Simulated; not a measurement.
# Rh: vibrational heat capacity

Rhodium (Rh), cubic, space group Fm3̄m (No. 225), a = 3.753 Å. The phonons behind the curve were computed with LDA by linear response on a 4 × 4 × 4 mesh of wavevectors (a plane-wave cutoff of 420 eV and 24 × 24 × 24 k-points), at the computed lattice constants.

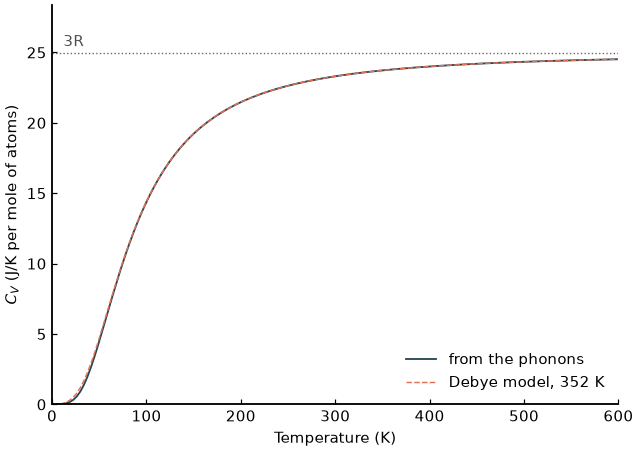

At 300 K the heat capacity is 23.3 J/K per mole of atoms, 93 % of the classical 3R = 24.9. It passes half of the classical value at 88 K. The highest phonon frequency is 259 cm⁻¹, which corresponds to 372 K: far below that temperature the stiffest modes are hardly excited. The dashed line is a Debye model with 352 K, taken from the second moment of the spectrum. It departs most near 34 K, where it is 0.3 J/K higher than the sum over the computed modes. The calculation is harmonic and at constant volume, so a measured heat capacity at constant pressure lies somewhat higher at high temperature.

Run time: 4.2 min on 4 threads of Intel Xeon Platinum 8488C (Sapphire Rapids), shared host (DFPT phonons, LDA, Rh, 1 atom, k-mesh 24×24×24, cutoff 420 eV, q-mesh 4×4×4).
